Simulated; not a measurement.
# Charge state +1 of V_N-Pt_Ga in GaN (F-43m)

Wanted: the geometry of V_N-Pt_Ga at charge +1 in GaN (F-43m), and the states that it brings. We take a cell of 54 host atoms with 1 site emptied and Pt put on another atom's site.

Method: plane-wave PAW DFT, r2SCAN; relaxation and single points of a defect supercell at fixed charge in a uniform background.

## (1) The structure

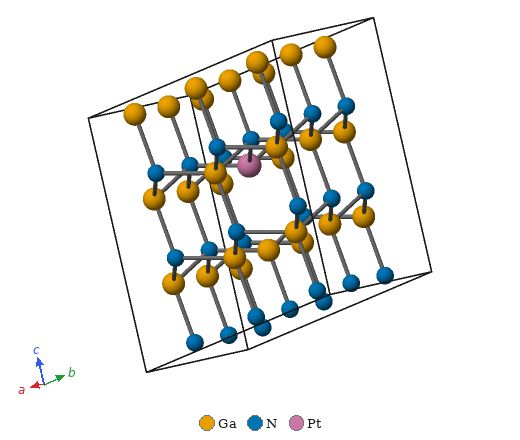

The starting structure, seen slightly off an axis (gallium orange, nitrogen blue, platinum pink).

The cell holds 53 atoms: 26 Ga, 26 N and 1 Pt. Its edges and angles: a = 9.542 Å, b = 9.542 Å, c = 9.542 Å, α = 60.0°, β = 60.0°, γ = 60.0°. It derives from GaN (space group F-43m). Nearest the centre at fractional (0.375, 0.375, 0.542): Pt28 at 0.97 Å, N24 at 2.45 Å, Ga44 at 2.45 Å, Ga32 at 2.45 Å, Ga27 at 2.45 Å, N12 at 2.45 Å, N29 at 2.45 Å, Ga46 at 3.33 Å. The cell carries charge +1.

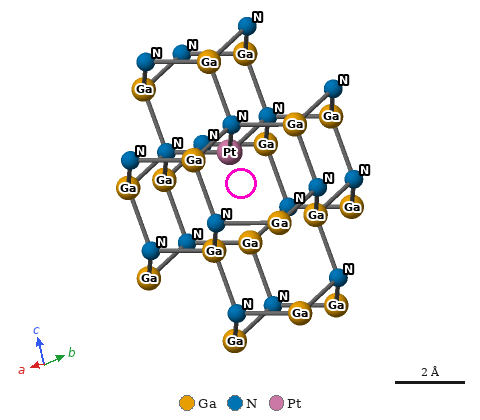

The atoms within 5 Å of the centre. A ring marks the centre wherever it is empty.

Structure file:

```xyz
53
Lattice="0.0000 6.7473 6.7473 6.7473 0.0000 6.7473 6.7473 6.7473 0.0000" Properties=species:S:1:pos:R:3 pbc="T T T"
Ga    0.0000    0.0000    0.0000
N     1.1245    1.1245    1.1245
Ga    2.2491    2.2491    0.0000
N     3.3736    3.3736    1.1245
Ga    4.4982    4.4982    0.0000
N     5.6227    5.6227    1.1245
Ga    2.2491    0.0000    2.2491
N     3.3736    1.1245    3.3736
Ga    4.4982    2.2491    2.2491
N     5.6227    3.3736    3.3736
Ga    6.7473    4.4982    2.2491
N     7.8718    5.6227    3.3736
Ga    4.4982    0.0000    4.4982
N     5.6227    1.1245    5.6227
Ga    6.7473    2.2491    4.4982
N     7.8718    3.3736    5.6227
Ga    8.9964    4.4982    4.4982
N    10.1209    5.6227    5.6227
Ga    0.0000    2.2491    2.2491
N     1.1245    3.3736    3.3736
Ga    2.2491    4.4982    2.2491
N     3.3736    5.6227    3.3736
Ga    4.4982    6.7473    2.2491
N     5.6227    7.8718    3.3736
Ga    2.2491    2.2491    4.4982
N     3.3736    3.3736    5.6227
Ga    4.4982    4.4982    4.4982
Pt    6.7473    6.7473    4.4982
N     7.8718    7.8718    5.6227
Ga    4.4982    2.2491    6.7473
N     5.6227    3.3736    7.8718
Ga    6.7473    4.4982    6.7473
N     7.8718    5.6227    7.8718
Ga    8.9964    6.7473    6.7473
N    10.1209    7.8718    7.8718
Ga    0.0000    4.4982    4.4982
N     1.1245    5.6227    5.6227
Ga    2.2491    6.7473    4.4982
N     3.3736    7.8718    5.6227
Ga    4.4982    8.9964    4.4982
N     5.6227   10.1209    5.6227
Ga    2.2491    4.4982    6.7473
N     3.3736    5.6227    7.8718
Ga    4.4982    6.7473    6.7473
N     5.6227    7.8718    7.8718
Ga    6.7473    8.9964    6.7473
N     7.8718   10.1209    7.8718
Ga    4.4982    4.4982    8.9964
N     5.6227    5.6227   10.1209
Ga    6.7473    6.7473    8.9964
N     7.8718    7.8718   10.1209
Ga    8.9964    8.9964    8.9964
N    10.1209   10.1209   10.1209
```

Known beforehand: the electronic dielectric constant, 6.00, and the static one, 10.56, computed on the host (DFPT, PBEsol, on the r2SCAN cell), and a cell off the functional's own equilibrium shifts the ionic part.

The cell's shortest repeat is 9.5 Å.

Spin is on, and the cell's moment is fixed at 1 μB.

## (2) Relaxing the atoms, r2SCAN

Each atom starts 0.05 Å or so off its site in a random direction: a symmetric start keeps its symmetry, and would miss off-centre moves and Jahn–Teller distortions. Forces are taken on a 2×2×2 shifted mesh. The cell holds 1 electron fewer than the neutral one, with a uniform background that keeps it neutral on the whole. The electron count is odd, so at least one spin is unpaired; this run locks the moment at 1 μB.

Input file qp1_M1.relax/input.yaml:

```yaml
crystal:
  lattice:
    - [0.0, 6.74729083, 6.74729083]
    - [6.74729083, 0.0, 6.74729083]
    - [6.74729083, 6.74729083, 0.0]
  atoms:
    - { symbol: Ga, position: [0.0, 0.0, 0.0] }
    - { symbol: "N", position: [0.08333333, 0.08333333, 0.08333333] }
    - { symbol: Ga, position: [0.0, 0.0, 0.33333333] }
    - { symbol: "N", position: [0.08333333, 0.08333333, 0.41666667] }
    - { symbol: Ga, position: [0.0, 0.0, 0.66666667] }
    - { symbol: "N", position: [0.08333333, 0.08333333, 0.75] }
    - { symbol: Ga, position: [0.0, 0.33333333, 0.0] }
    - { symbol: "N", position: [0.08333333, 0.41666667, 0.08333333] }
    - { symbol: Ga, position: [0.0, 0.33333333, 0.33333333] }
    - { symbol: "N", position: [0.08333333, 0.41666667, 0.41666667] }
    - { symbol: Ga, position: [0.0, 0.33333333, 0.66666667] }
    - { symbol: "N", position: [0.08333333, 0.41666667, 0.75] }
    - { symbol: Ga, position: [0.0, 0.66666667, 0.0] }
    - { symbol: "N", position: [0.08333333, 0.75, 0.08333333] }
    - { symbol: Ga, position: [0.0, 0.66666667, 0.33333333] }
    - { symbol: "N", position: [0.08333333, 0.75, 0.41666667] }
    - { symbol: Ga, position: [0.0, 0.66666667, 0.66666667] }
    - { symbol: "N", position: [0.08333333, 0.75, 0.75] }
    - { symbol: Ga, position: [0.33333333, 0.0, 0.0] }
    - { symbol: "N", position: [0.41666667, 0.08333333, 0.08333333] }
    - { symbol: Ga, position: [0.33333333, 0.0, 0.33333333] }
    - { symbol: "N", position: [0.41666667, 0.08333333, 0.41666667] }
    - { symbol: Ga, position: [0.33333333, 0.0, 0.66666667] }
    - { symbol: "N", position: [0.41666667, 0.08333333, 0.75] }
    - { symbol: Ga, position: [0.33333333, 0.33333333, 0.0] }
    - { symbol: "N", position: [0.41666667, 0.41666667, 0.08333333] }
    - { symbol: Ga, position: [0.33333333, 0.33333333, 0.33333333] }
    - { symbol: Pt, position: [0.33333333, 0.33333333, 0.66666667] }
    - { symbol: "N", position: [0.41666667, 0.41666667, 0.75] }
    - { symbol: Ga, position: [0.33333333, 0.66666667, 0.0] }
    - { symbol: "N", position: [0.41666667, 0.75, 0.08333333] }
    - { symbol: Ga, position: [0.33333333, 0.66666667, 0.33333333] }
    - { symbol: "N", position: [0.41666667, 0.75, 0.41666667] }
    - { symbol: Ga, position: [0.33333333, 0.66666667, 0.66666667] }
    - { symbol: "N", position: [0.41666667, 0.75, 0.75] }
    - { symbol: Ga, position: [0.66666667, 0.0, 0.0] }
    - { symbol: "N", position: [0.75, 0.08333333, 0.08333333] }
    - { symbol: Ga, position: [0.66666667, 0.0, 0.33333333] }
    - { symbol: "N", position: [0.75, 0.08333333, 0.41666667] }
    - { symbol: Ga, position: [0.66666667, 0.0, 0.66666667] }
    - { symbol: "N", position: [0.75, 0.08333333, 0.75] }
    - { symbol: Ga, position: [0.66666667, 0.33333333, 0.0] }
    - { symbol: "N", position: [0.75, 0.41666667, 0.08333333] }
    - { symbol: Ga, position: [0.66666667, 0.33333333, 0.33333333] }
    - { symbol: "N", position: [0.75, 0.41666667, 0.41666667] }
    - { symbol: Ga, position: [0.66666667, 0.33333333, 0.66666667] }
    - { symbol: "N", position: [0.75, 0.41666667, 0.75] }
    - { symbol: Ga, position: [0.66666667, 0.66666667, 0.0] }
    - { symbol: "N", position: [0.75, 0.75, 0.08333333] }
    - { symbol: Ga, position: [0.66666667, 0.66666667, 0.33333333] }
    - { symbol: "N", position: [0.75, 0.75, 0.41666667] }
    - { symbol: Ga, position: [0.66666667, 0.66666667, 0.66666667] }
    - { symbol: "N", position: [0.75, 0.75, 0.75] }
  host:
    repeats: [3, 3, 3]
    atoms:
      - { symbol: Ga, position: [0.0, 0.0, 0.0] }
      - { symbol: "N", position: [0.25, 0.25, 0.25] }
total_charge: 1
basis:
  ecutwfc: 500
  xc_grid: 2
hamiltonian:
  xc: r2scan
  pseudopotentials: { kind: paw, paw: { folder: soft_1 } }
kpoints:
  mp_grid: { grid: [2, 2, 2], shift: [0.5, 0.5, 0.5] }
magnetization:
  spin_polarized: true
  initial_magnetization: 1
  spin_locking: { lock_magnetization: hard }
scf:
  occupations: { method: fixed }
  max_iter: 80
output:
  forces: true
  charged_corrections:
    epsilon: 6.0
    static_epsilon: 10.56
    defect_position: [0.375, 0.375, 0.541667]
relax:
  f_tol: 0.02
  max_steps: 80
  random_displacement: { amplitude: 0.05, seed: 9721 }
checkpoint:
  write: "../qp1_M1.relax.run"
  compress: false
  write_wavefunctions: true
  write_every: 100000
```

The run is started by

```bash
dft run input.yaml --threads 4 --pin off --max-ram 15073MiB --backend cpu --events-out ev --progress --plain --runs-dir out
```

Numbers of over 12 decimals in the logs are rounded to 6 here.

What it wrote:

```text
[... repeated set-up lines and file paths are left out, and long positions are rounded to six places ...]
Warning: This run holds its total moment fixed (magnetization.spin_locking.lock_magnetization: hard) and mixes its density by anderson or broyden (scf.mixing.algorithm, typed or taken by auto). [...]
Engine: dft, aarch64-unknown-linux-gnu
Pseudopotentials: kind: paw
Pseudopotential: Ga, paw, valence charge 13, recommended cutoff 500 eV (meta_gga), soft_1/Ga.paw
Pseudopotential: N, paw, valence charge 5, recommended cutoff 500 eV (meta_gga), soft_1/N.paw
Pseudopotential: Pt, paw, valence charge 18, recommended cutoff 500 eV (meta_gga), soft_1/Pt.paw
Functional definition: r2SCAN
  parameter k0 = 0.174
  parameter k1 = 0.065
  parameter a1 = 4.9479
  exchange = r2scan_x(k0 = k0, k1 = k1, a1 = a1)
  correlation = r2scan_c
Crystal: 53 atoms, lattice volume = 614.353 Å³
Basis set: ecut = 500 eV, 15593 PW (Γ), exchange–correlation on 144×144×144 points (8 copies of the dense FFT grid, shifted against one another)
Bands: 296, of which v1, the nominal top of the filled ones, is band 243 counted from 1 (242 counted from 0)
Symmetry: 1 space group operations
k-points: 4 of 8 (time reversal used)
Non-local potential: Ga, projectors of the file, l = 0: 2, l = 1: 2, l = 2: 3, l = 3: 1
Non-local potential: N, projectors of the file, l = 0: 2, l = 1: 2, l = 2: 1
Non-local potential: Pt, projectors of the file, l = 0: 3, l = 1: 2, l = 2: 2, l = 3: 1
PAW form: soft (Blöchl's): semilocal exchange-correlation on the pseudo side does not see the compensation charge
PAW frozen core: Ga, regenerated for the run's functional (the file was generated under x = pbe(κ = 0.804, μ = 0.219515), c = pbe(β = 0.066725))
PAW frozen core: N, regenerated for the run's functional (the file was generated under x = pbe(κ = 0.804, μ = 0.219515), c = pbe(β = 0.066725))
PAW frozen core: Pt, regenerated for the run's functional (the file was generated under x = pbe(κ = 0.804, μ = 0.219515), c = pbe(β = 0.066725))
PAW one-centre angular grid: Ga, 590 points (default); XC on 160 Gauss nodes
PAW one-centre angular grid: N, 302 points (default); XC on 160 Gauss nodes
PAW one-centre angular grid: Pt, 590 points (default); XC on 160 Gauss nodes
Initial density: superposition of atomic densities (chi_scale 0.1, normalization cell, long waves kept (reshape's long-wave potential 0.25 eV rms))
Starting moments: Σ|m| = 1 μB on 53 of 53 sites
Initial wavefunctions: pseudopotential atomic-orbital guess
Functional: x = r2scan, c = r2scan; τ floored in thin density (d = 2e-4 eV/Å³)
SCF iter   1: F=—  HF=-121151.212720 eV  |F-HF|=—  |Δ(HF+E_count)|=         —  Δρ=7.42e-2 (↑6.97e-2 ↓7.42e-2)  dr2=1.87e2  dr2_τ=3.13e0  dr2_m=6.47e-2  M=1.000 μB ∫|m|=1.013 μB  β_m=1.20  ethr=3.10e-3  ⟨swp⟩=4.2  Hψ=6237  notcnv=0  defer=408
preconditioner: auto → Resta (q_TF=auto, 2.623 Å⁻¹)  ε∞=4.4  [insulator: Δε(μ)=0.071 eV  Ē_g=17.781 eV  n_scr=168 (ndim 8)  ℏωp=32.7 eV  f_vac=0.000  ε∞_Penn≈4.4]
spin=Collinear: Resta preconditioning applied to the charge; magnetization (m = ρ↑ − ρ↓) channel mixes plain (no charge-response kernel on spin).
SCF iter   2: F=—  HF=-121130.219110 eV  |F-HF|=—  |Δ(HF+E_count)|=    2.10e1  Δρ=3.91e-2 (↑3.91e-2 ↓3.87e-2)  dr2=2.51e1  dr2_τ=1.56e0  dr2_m=7.25e-2  M=1.000 μB ∫|m|=1.078 μB  β_m=1.20  ethr=3.10e-3  ⟨swp⟩=3.0  Hψ=4627  notcnv=0  defer=406  κ⁻¹=1.0e0(r=1)
SCF iter   3: F=—  HF=-121128.502225 eV  |F-HF|=—  |Δ(HF+E_count)|=    1.72e0  Δρ=2.69e-2 (↑2.68e-2 ↓2.69e-2)  dr2=1.09e1  dr2_τ=4.32e-2  dr2_m=9.69e-3  M=1.000 μB ∫|m|=1.108 μB  β_m=1.20  ethr=3.10e-3  ⟨swp⟩=2.0  Hψ=2616  notcnv=0  defer=411  κ⁻¹=3.1e-2(r=2)
SCF iter   4: F=—  HF=-121127.656246 eV  |F-HF|=—  |Δ(HF+E_count)|=   8.46e-1  Δρ=1.21e-2 (↑1.21e-2 ↓1.20e-2)  dr2=2.09e0  dr2_τ=1.64e-2  dr2_m=2.90e-3  M=1.000 μB ∫|m|=1.311 μB  β_m=1.20  ethr=2.24e-3  ⟨swp⟩=2.1  Hψ=3038  notcnv=0  defer=411  κ⁻¹=5.2e-3(r=3)
SCF iter   5: F=—  HF=-121127.526330 eV  |F-HF|=—  |Δ(HF+E_count)|=   1.30e-1  Δρ=5.54e-3 (↑5.51e-3 ↓5.54e-3)  dr2=4.89e-1  dr2_τ=5.37e-3  dr2_m=7.10e-4  M=1.000 μB ∫|m|=1.334 μB  β_m=1.20  ethr=4.30e-4  ⟨swp⟩=2.0  Hψ=2002  notcnv=0  defer=412  κ⁻¹=9.5e-4(r=4)
SCF iter   6: F=—  HF=-121127.537507 eV  |F-HF|=—  |Δ(HF+E_count)|=   1.12e-2  Δρ=2.03e-3 (↑1.98e-3 ↓2.03e-3)  dr2=5.68e-2  dr2_τ=5.27e-4  dr2_m=4.68e-4  M=1.000 μB ∫|m|=1.293 μB  β_m=1.20  ethr=1.01e-4  ⟨swp⟩=2.5  Hψ=3926  notcnv=0  defer=412  κ⁻¹=1.0e-4(r=5)
SCF iter   7: F=—  HF=-121127.560641 eV  |F-HF|=—  |Δ(HF+E_count)|=   2.31e-2  Δρ=1.54e-3 (↑1.54e-3 ↓1.48e-3)  dr2=2.42e-2  dr2_τ=1.50e-4  dr2_m=6.01e-5  M=1.000 μB ∫|m|=1.315 μB  β_m=1.20  ethr=1.17e-5  ⟨swp⟩=2.4  Hψ=3052  notcnv=0  defer=412  κ⁻¹=2.8e-5(r=6)
SCF iter   8: F=—  HF=-121127.574153 eV  |F-HF|=—  |Δ(HF+E_count)|=   1.35e-2  Δρ=6.17e-4 (↑5.56e-4 ↓6.17e-4)  dr2=4.57e-3  dr2_τ=3.04e-5  dr2_m=6.42e-5  M=1.000 μB ∫|m|=1.331 μB  β_m=1.20  ethr=4.98e-6  ⟨swp⟩=2.5  Hψ=3934  notcnv=0  defer=412  κ⁻¹=1.0e-5(r=7)
SCF iter   9: F=—  HF=-121127.574794 eV  |F-HF|=—  |Δ(HF+E_count)|=   6.41e-4  Δρ=1.65e-4 (↑1.65e-4 ↓1.46e-4)  dr2=2.48e-4  dr2_τ=4.36e-6  dr2_m=1.40e-5  M=1.000 μB ∫|m|=1.329 μB  β_m=1.20  ethr=9.42e-7  ⟨swp⟩=2.5  Hψ=4308  notcnv=0  defer=412  κ⁻¹=1.6e-6(r=8)
[...]
relax step  12: F+E_penalty+E_count = -121129.57503738 eV  Δ(F+E_penalty+E_count) = -4.842e-6 eV  max|allowed force component| = 9.497e-4 eV/Å  Δτ_max = 0.0004 Å  (5 SCF iters, accepted)
NSCF: frozen V_eff on 4 k-points
the band table was solved once a step of the walk had ended and its energy, with any forces and stress, was formed, with the checks that follow a solve (9228 applications of the Hamiltonian). They found nothing against the state; [...]
iter 1 solved again at ethr=5.15e-12 eV; its pass at ethr=3.10e-3 eV (dr2=2.50e-8 eV) is discarded
SCF iter   1: F=—  HF=-121129.575037 eV  |F-HF|=—  |Δ(HF+E_count)|=         —  Δρ=1.16e-6 (↑1.13e-6 ↓1.16e-6)  dr2=2.50e-8  dr2_τ=1.97e-10  dr2_m=1.66e-10  M=1.000 μB ∫|m|=2.461 μB  β_m=1.20  ethr=5.15e-12  ⟨swp⟩=1.0  Hψ=6592  notcnv=0
SCF iter   2: F=-121129.575037 eV  HF=-121129.575037 eV  |F-HF|=2.23e-9  |Δ(HF+E_count)|=   4.60e-9  Δρ=8.70e-7 (↑8.60e-7 ↓8.70e-7)  dr2=1.48e-8  dr2_τ=1.09e-10  dr2_m=1.21e-11  M=1.000 μB ∫|m|=2.461 μB  ethr=5.15e-12  ⟨swp⟩=3.0  Hψ=4348  notcnv=0
SCF 13 converged in 2 iterations: F = -121129.575037 eV  dr2 = 1.48e-8
NSCF: frozen V_eff on 4 k-points
the band table was solved once a step of the walk had ended and its energy, with any forces and stress, was formed, with the checks that follow a solve (7057 applications of the Hamiltonian). They found nothing against the state; [...]
SCF converged after 2 iterations
Stability not checked: this state was not tested for a lower state beside it, because the mixer in use, unlike msr1, does not test its closes by its own steps (another_mixer; see scf.mixing.algorithm and scf.lower_state_search)
Magnetization: 1.0000 μB (243.0000 up, 242.0000 down)
Absolute magnetization: 2.4950 μB (∫|ρ↑−ρ↓|, with the PAW one-centre terms)
Spin contamination: 0.7879 ħ² per cell (⟨S²⟩ above its minimum at these occupations)
Per-site moments (μB) at R_I (Å): [(4.924500578785689e-6, 0.802583), (0.00042374, 0.799556), (6.96106643973316e-5, 0.800384), [... 50 left out ...]
Free energy (F): -121129.575037 eV
Harris-Foulkes:  -121129.575037 eV  (|F-HF|=2.23e-9)
Internal energy: -121129.575037 eV  (E = F + TS)
E sigma→0 (E₀):  -121129.575037 eV
Fermi energy:    9.832104 (↑ 9.832104, ↓ 9.812351) eV
--- Per-component energies (eV) ---
  E_band       = -715.876024
  E_kinetic    = 6824.408375
  E_local      = -38767.968792  (includes V_loc(G=0)·N_el)
  E_nonlocal   = -1177.199771
  E_hartree    = 24090.607710
  E_xc         = -3217.902964
  E_vxc        = -3920.227403  (∫ρ·V_xc dr)
  E_paw        = -65178.844095  (= ΣΔE_a)
  E_vpaw       = -12073.802007  (= ΣTr[D̂ρ^β])
  E_aug_tail   = 0.001215  (compensation charges beyond the density's cutoff)
  E_vtau       = 217.698427  (kinetic-family band-sum trace: ∫τ·v_τ [+ j·A + Jᵃ·Aᵃ] dr)
  E_ewald      = -43684.696714
  E_core_change = -17.980001  (= ΣΔE_core)
  E_smearing   = -0.000000  (= −TS)
  E_closure    = -0.000000  (closes the sum)
  E_deformation_potential = 18.127609  (in the stress; not in F)
  Σ components = -121129.575037   (vs F -121129.575037, Δ=0.00e0)
--- Forces (eV/Å), atoms counted from 1 ---
  atom   1  Ga    -0.00000264     0.00010857    -0.00000897
  atom   2  N     -0.00007997    -0.00003437     0.00023021
  [... 7 atoms left out ...]
  atom  10  N      0.00019040     0.00038209    -0.00006687
  atom  11  Ga    -0.00055973     0.00054566     0.00080065
  atom  12  N      0.00049616    -0.00057695    -0.00070161
  [... 9 atoms left out ...]
  atom  22  N      0.00025231    -0.00006198     0.00008342
  [... 1 atom left out ...]
  atom  24  N     -0.00000820    -0.00004223    -0.00014764
  [... 2 atoms left out ...]
  atom  27  Ga    -0.00010823    -0.00037351    -0.00017954
  atom  28  Pt    -0.00007522     0.00095112     0.00023163
  atom  29  N      0.00002379     0.00003328    -0.00017965
  [... 2 atoms left out ...]
  atom  32  Ga     0.00005862    -0.00016908    -0.00006518
  [... 11 atoms left out ...]
  atom  44  Ga     0.00057885    -0.00041598    -0.00058130
  [... 9 atoms left out ...]
  max |Σ_I F_I| component: 7.00e-4 eV/Å
--- Charged-cell corrections in eV (Makov–Payne, q = +1.000 e, ε = 10.560) ---
  F (periodic)     = -121129.575037  (uncorrected; the corrections below are reported, never added to it)
  E_corr1          = +0.231646  (monopole, q²α_M/2εL)
  F Makov-Payne    = -121129.343391  (F + E_corr1; no measured alignment; for a localised charge, not one spread in a band: unchecked)
  no potential alignment in this run, which stands beside a crystal: run the host's input off dft write-host-input, and read the two finished runs by dft place-levels (neither reads a slab, a wire or a sheet, whose cell leaves a vacuum)
--- Band table (eV; the first three rows and the last of 8) ---
  k-point 0 ↑: bands = ["-90.5076", "-44.1283", "-44.0587", "-43.9508", [... 288 left out ...] "18.8308", "18.9217", "19.0961", "19.3981"]
  k-point 1 ↑: bands = ["-90.5076", "-44.1283", "-44.0587", "-43.9508", [... 288 left out ...] "18.6400", "18.7138", "18.8174", "19.2673"]
  [... further k-points left out ...]
--- Relaxed structure (12 steps of the walk, 12 accepted, 0 SCFs on fresh bases) ---
  F+E_penalty+E_count = -121129.57503738 eV   max|allowed force component| = 9.497e-4 eV/Å
  atoms:
    - { symbol: Ga, position: [-0.000276, 0.000380, -0.000459] }
    - { symbol: N, position: [0.083922, 0.084604, 0.081457] }
    [... 7 atoms left out ...]
    - { symbol: N, position: [0.080363, 0.418263, 0.417167] }
    - { symbol: Ga, position: [-0.001316, 0.332592, 0.667425] }
    - { symbol: N, position: [0.081166, 0.420211, 0.745970] }
    [... 9 atoms left out ...]
    - { symbol: N, position: [0.417487, 0.081453, 0.417412] }
    [... 1 atom left out ...]
    - { symbol: N, position: [0.419816, 0.082324, 0.746293] }
    [... 2 atoms left out ...]
    - { symbol: Ga, position: [0.327279, 0.328732, 0.338859] }
    - { symbol: Pt, position: [0.356902, 0.353401, 0.600132] }
    - { symbol: N, position: [0.419848, 0.419231, 0.746481] }
    [... 2 atoms left out ...]
    - { symbol: Ga, position: [0.327555, 0.673037, 0.338822] }
    [... 11 atoms left out ...]
    - { symbol: Ga, position: [0.672727, 0.328343, 0.338921] }
    [... 9 atoms left out ...]
```

Elapsed: 26 min, on 4 threads of Arm Neoverse V2, shared host; peak memory 6.1 GiB.

[end of part 1 of 2]

[Logs are printed without paths, hosts, clocks, repeated set-up lines and the standing remarks that a program may print on its own settings, such as how far it seeks lower states.]

[Hosts, paths, dates, database ids (printed as entryN), source tags and the programs' standing remarks are cut or masked in the printed files.]

[A defect's name tells the site on which it was built; relaxed atoms can leave that site.]

[For some hosts the program warned that the k-mesh of the response run may be too coarse for force constants and the static dielectric constant; such warnings are not shown here.]
